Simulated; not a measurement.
# C₃H₉NS: a spread of methods and bases

How do the results and run time of C₃H₉NS respond when the settings are drawn wide?

Computed with an electronic-structure code, Gaussian basis. Level: the settings change from run to run.

### 1 The geometry

The structure was relaxed beforehand with PBE0-D4 in a triple-zeta def2 set.

14 atoms, charge 0, spin multiplicity 1.

Atoms are counted from 1 here; the program's logs count them from 0.

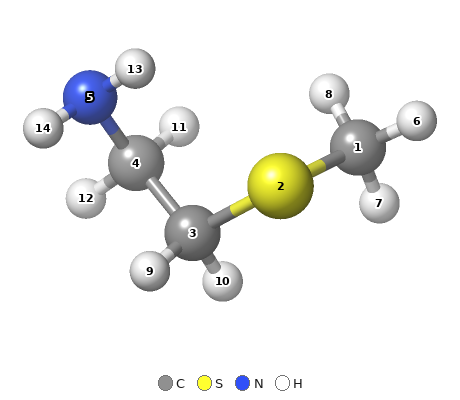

The geometry (carbon grey, sulfur yellow, nitrogen blue, hydrogen white); atoms are numbered from 1 in the order of the file.

### 2 BHLYP/cc-pVTZ

Options: atoms shaken by 0.15 Å, density fitting with def2-universal-jkfit, the search for lower states set to light.

The input, in.yaml:

```yaml
crystal:
  periodic: [false, false, false]
  atoms:
    - {symbol: C, position_ang: [-1.421463, 0.994316, 1.248452]}
    - {symbol: S, position_ang: [0.025816, 1.362585, 0.457780]}
    - {symbol: C, position_ang: [0.230994, 0.254035, -1.131717]}
    - {symbol: C, position_ang: [0.653615, -0.830752, -0.496186]}
    - {symbol: N, position_ang: [1.792996, -1.353150, 0.112426]}
    - {symbol: H, position_ang: [-1.358527, 1.619093, 2.271303]}
    - {symbol: H, position_ang: [-2.307490, 1.202898, 0.811399]}
    - {symbol: H, position_ang: [-1.216043, 0.350252, 1.582725]}
    - {symbol: H, position_ang: [0.994654, 0.673486, -1.667029]}
    - {symbol: H, position_ang: [-1.086253, 0.645690, -1.403509]}
    - {symbol: H, position_ang: [-0.406723, -1.599298, 0.066717]}
    - {symbol: H, position_ang: [0.291876, -1.621506, -1.424327]}
    - {symbol: H, position_ang: [1.731015, -0.716665, 0.646254]}
    - {symbol: H, position_ang: [2.312984, -1.245265, -0.734599]}
basis:
  gaussian: {orbitals: cc-pVTZ, fitting: {mean_field: def2-universal-jkfit}}
hamiltonian: {xc: {name: BHLYP}}
scf: {lower_state_search: light}
```

On the command line:

```bash
$ dft run in.yaml --threads 4 --pin off --events-out ev --progress --plain --max-ram 10444MiB
```

Output:

```text
Functional definition: BHLYP
  name "BHLYP"
  cite "Becke, J. Chem. Phys. 98, 1372 (1993) doi:10.1063/1.464304"
  cite "Becke, Phys. Rev. A 38, 3098 (1988) doi:10.1103/PhysRevA.38.3098"
  cite "Lee, Yang & Parr, Phys. Rev. B 37, 785 (1988) doi:10.1103/PhysRevB.37.785"
  parameter a = 0.5
  exchange = (1 - a)*b88_x + a*exact_x
  correlation = lyp_c
592 factors; integrals over basis functions are off by at most 1.1e0 eV
mean field evaluation 1: about -15559.8974 eV, gradient 6.8e1 eV
mean field evaluation 2: about -15560.3788 eV, gradient 6.4e1 eV
mean field evaluation 4: about -15569.6941 eV, gradient 4.0e0 eV
mean field evaluation 8: about -15569.7339 eV, gradient 7.4e-2 eV
mean field evaluation 16: about -15569.7339 eV, gradient 2.6e-5 eV
mean field -15569.73391553 eV, -572.1771678512 hartree, gradient 2.6e-5 eV, S^2 0.000000; 0 other end points of the search recorded, 0 dependent functions left out
reference -15569.73410178 eV, -572.1771746955 hartree; 25, 25 occupied and 255, 255 virtual orbitals, 592 factors
Total energy: -15569.73410178 eV, -572.1771746955 hartree
```

It took 2.1 s on 4 threads of Arm Neoverse V2, shared host; peak memory 0.44 GiB.

### 3 B97/ANO-RCC-VTZP

Set apart from the defaults: density fitting with def2-universal-jkfit, finite nuclei.

The input, in.yaml:

```yaml
crystal:
  periodic: [false, false, false]
  atoms:
    - {symbol: C, position_ang: [-1.346538, 1.078402, 1.281423]}
    - {symbol: S, position_ang: [0.099985, 1.561266, 0.329633]}
    - {symbol: C, position_ang: [0.035792, 0.346969, -1.004193]}
    - {symbol: C, position_ang: [0.395670, -1.074047, -0.579515]}
    - {symbol: N, position_ang: [1.711795, -1.248074, -0.004243]}
    - {symbol: H, position_ang: [-1.441201, 1.797296, 2.095755]}
    - {symbol: H, position_ang: [-2.248606, 1.123988, 0.668057]}
    - {symbol: H, position_ang: [-1.242510, 0.081460, 1.711234]}
    - {symbol: H, position_ang: [0.753165, 0.710042, -1.746517]}
    - {symbol: H, position_ang: [-0.956450, 0.381209, -1.466453]}
    - {symbol: H, position_ang: [-0.346215, -1.436087, 0.139629]}
    - {symbol: H, position_ang: [0.307525, -1.727748, -1.454035]}
    - {symbol: H, position_ang: [1.837359, -0.580740, 0.750029]}
    - {symbol: H, position_ang: [2.427328, -1.043339, -0.692003]}
basis:
  gaussian: {orbitals: ANO-RCC-VTZP, fitting: {mean_field: def2-universal-jkfit}, nuclear_model: gaussian}
hamiltonian: {xc: {name: B97}}
output: {forces: true}
```

The command is unchanged.

Output, shortened:

```text
Functional definition: B97
  name "B97"
  cite "Becke, J. Chem. Phys. 107, 8554 (1997) doi:10.1063/1.475007"
[...]
      + integral(e_c_pw_opposite_spin*poly(b97_u_opposite, cos0, cos1, cos2))
592 factors; integrals over basis functions are off by at most 5.0e-1 eV
[...]
mean field -15614.53583007 eV, -573.8236078425 hartree, gradient 1.8e-5 eV, S^2 0.000000; 0 other end points of the search recorded, 0 dependent functions left out
[...]
reference -15614.53588024 eV, -573.8236096863 hartree; 25, 25 occupied and 255, 255 virtual orbitals, 592 factors
Total energy: -15614.53588024 eV, -573.8236096863 hartree
Relativity: scalar
Atom 0 at    -1.346538     1.078402     1.281423 Å, force    -0.326461    -0.069582     0.238480 eV/Å
Atom 1 at     0.099985     1.561266     0.329633 Å, force     0.303964     0.444101     0.085248 eV/Å
[...]
Atom 4 at     1.711795    -1.248074    -0.004243 Å, force     0.275205    -0.129474     0.146166 eV/Å
Atom 5 at    -1.441201     1.797296     2.095755 Å, force    -0.008330     0.002983     0.011567 eV/Å
Atom 6 at    -2.248606     1.123988     0.668057 Å, force    -0.020931    -0.001311     0.004649 eV/Å
Atom 7 at    -1.242510     0.081460     1.711234 Å, force    -0.014116    -0.003079     0.013592 eV/Å
Atom 8 at     0.753165     0.710042    -1.746517 Å, force    -0.000028     0.001862    -0.012241 eV/Å
Atom 9 at    -0.956450     0.381209    -1.466453 Å, force    -0.011555    -0.005539    -0.014995 eV/Å
Atom 10 at    -0.346215    -1.436087     0.139629 Å, force     0.004974    -0.018109    -0.003419 eV/Å
Atom 11 at     0.307525    -1.727748    -1.454035 Å, force     0.002124    -0.014091    -0.011874 eV/Å
Atom 12 at     1.837359    -0.580740     0.750029 Å, force     0.052906     0.008283     0.030171 eV/Å
Atom 13 at     2.427328    -1.043339    -0.692003 Å, force     0.061215     0.010637    -0.022622 eV/Å
Dipole moment:    -0.238192     0.003142    -0.138432 e Å
```

It took 11 s on 4 threads of Arm Neoverse V2, shared host; peak memory 0.71 GiB.

Largest force 0.545 eV/Å, dipole 1.32 D.

### 4 BHLYP/STO-3G

Set apart from the defaults: atoms shaken by 0.08 Å, D4 dispersion.

The input, in.yaml:

```yaml
crystal:
  periodic: [false, false, false]
  atoms:
    - {symbol: C, position_ang: [-1.114264, 1.165926, 1.254282]}
    - {symbol: S, position_ang: [0.141410, 1.573021, 0.321432]}
    - {symbol: C, position_ang: [-0.026427, 0.492921, -0.912975]}
    - {symbol: C, position_ang: [0.444883, -1.077259, -0.534467]}
    - {symbol: N, position_ang: [1.494462, -1.188220, 0.139459]}
    - {symbol: H, position_ang: [-1.495408, 1.927647, 2.050026]}
    - {symbol: H, position_ang: [-2.264967, 1.128711, 0.694130]}
    - {symbol: H, position_ang: [-1.139430, 0.021816, 1.761812]}
    - {symbol: H, position_ang: [0.664153, 0.734868, -1.677893]}
    - {symbol: H, position_ang: [-0.950432, 0.218680, -1.371393]}
    - {symbol: H, position_ang: [-0.225941, -1.636991, 0.201767]}
    - {symbol: H, position_ang: [0.271814, -1.810352, -1.534236]}
    - {symbol: H, position_ang: [1.788625, -0.558255, 0.883535]}
    - {symbol: H, position_ang: [2.353357, -1.051845, -0.648502]}
basis:
  gaussian: {orbitals: STO-3G}
hamiltonian: {xc: {name: BHLYP}, dispersion: d4}
```

Launched as before.

Output:

```text
Functional definition: BHLYP
  name "BHLYP"
  cite "Becke, J. Chem. Phys. 98, 1372 (1993) doi:10.1063/1.464304"
  cite "Becke, Phys. Rev. A 38, 3098 (1988) doi:10.1103/PhysRevA.38.3098"
  cite "Lee, Yang & Parr, Phys. Rev. B 37, 785 (1988) doi:10.1103/PhysRevB.37.785"
  parameter a = 0.5
  exchange = (1 - a)*b88_x + a*exact_x
  correlation = lyp_c
509 factors; integrals over basis functions are off by at most 4.1e-5 eV
mean field evaluation 1: about -15395.5548 eV, gradient 1.5e1 eV
mean field evaluation 2: about -15396.1609 eV, gradient 9.6e0 eV
mean field evaluation 4: about -15396.4236 eV, gradient 3.6e-1 eV
mean field evaluation 8: about -15396.4968 eV, gradient 6.6e-3 eV
mean field -15396.49684300 eV, -565.8108228600 hartree, gradient 9.3e-6 eV, S^2 0.000000; 0 other end points of the search recorded, 0 dependent functions left out
reference -15396.49698164 eV, -565.8108279549 hartree; 25, 25 occupied and 13, 13 virtual orbitals, 509 factors
Total energy: -15396.83909371 eV, -565.8234003416 hartree
```

Run time: 0.45 s. Hardware: 4 threads of Arm Neoverse V2, shared host.

### 5 LC-wPBE/ANO-RCC-VTZP

The input, in.yaml:

```yaml
crystal:
  periodic: [false, false, false]
  atoms:
    - {symbol: C, position_ang: [-1.346538, 1.078402, 1.281423]}
    - {symbol: S, position_ang: [0.099985, 1.561266, 0.329633]}
    - {symbol: C, position_ang: [0.035792, 0.346969, -1.004193]}
    - {symbol: C, position_ang: [0.395670, -1.074047, -0.579515]}
    - {symbol: N, position_ang: [1.711795, -1.248074, -0.004243]}
    - {symbol: H, position_ang: [-1.441201, 1.797296, 2.095755]}
    - {symbol: H, position_ang: [-2.248606, 1.123988, 0.668057]}
    - {symbol: H, position_ang: [-1.242510, 0.081460, 1.711234]}
    - {symbol: H, position_ang: [0.753165, 0.710042, -1.746517]}
    - {symbol: H, position_ang: [-0.956450, 0.381209, -1.466453]}
    - {symbol: H, position_ang: [-0.346215, -1.436087, 0.139629]}
    - {symbol: H, position_ang: [0.307525, -1.727748, -1.454035]}
    - {symbol: H, position_ang: [1.837359, -0.580740, 0.750029]}
    - {symbol: H, position_ang: [2.427328, -1.043339, -0.692003]}
basis:
  gaussian: {orbitals: ANO-RCC-VTZP}
hamiltonian: {xc: {name: LC-wPBE}}
output: {forces: true}
```

Same command.

Output, shortened:

```text
Functional definition: LC-wPBE
  name "LC-wPBE"
  cite "Vydrov & Scuseria, J. Chem. Phys. 125, 234109 (2006) doi:10.1063/1.2409292"
  cite "Heyd & Scuseria, J. Chem. Phys. 120, 7274 (2004) doi:10.1063/1.1668634"
  cite "Ernzerhof & Perdew, J. Chem. Phys. 109, 3313 (1998) doi:10.1063/1.476928"
  cite "Perdew, Burke & Ernzerhof, Phys. Rev. Lett. 77, 3865 (1996) doi:10.1103/PhysRevLett.77.3865"
  parent pbe
[...]
1737 factors; their error is unknown
717 factors; integrals over basis functions are off by at most 2.2e-5 eV
[...]
mean field -15611.80031518 eV, -573.7230795244 hartree, gradient 3.1e-5 eV, S^2 0.000000; 0 other end points of the search recorded, 0 dependent functions left out
[...]
reference -15611.80031519 eV, -573.7230795248 hartree; 25, 25 occupied and 255, 255 virtual orbitals, 1737 factors
Total energy: -15611.80031519 eV, -573.7230795248 hartree
Relativity: scalar
[...]
Atom 4 at     1.711795    -1.248074    -0.004243 Å, force     0.079532     0.215847    -0.028020 eV/Å
Atom 5 at    -1.441201     1.797296     2.095755 Å, force    -0.001752    -0.062581    -0.063940 eV/Å
Atom 6 at    -2.248606     1.123988     0.668057 Å, force     0.086363     0.003653     0.057108 eV/Å
Atom 7 at    -1.242510     0.081460     1.711234 Å, force     0.001979     0.094189    -0.037837 eV/Å
Atom 8 at     0.753165     0.710042    -1.746517 Å, force    -0.066459    -0.043753     0.058529 eV/Å
Atom 9 at    -0.956450     0.381209    -1.466453 Å, force     0.114177    -0.021893     0.055542 eV/Å
Atom 10 at    -0.346215    -1.436087     0.139629 Å, force     0.072935     0.030998    -0.071362 eV/Å
Atom 11 at     0.307525    -1.727748    -1.454035 Å, force     0.008630     0.061260     0.087819 eV/Å
Atom 12 at     1.837359    -0.580740     0.750029 Å, force     0.011059    -0.105688    -0.049555 eV/Å
Atom 13 at     2.427328    -1.043339    -0.692003 Å, force    -0.052728    -0.055033     0.072684 eV/Å
Dipole moment:    -0.255613     0.011496    -0.149004 e Å
```

Wall time 13 s (4 threads of Arm Neoverse V2, shared host); peak memory 1.1 GiB.

Largest force 0.264 eV/Å, dipole 1.42 D.

[end of part 1 of 2]
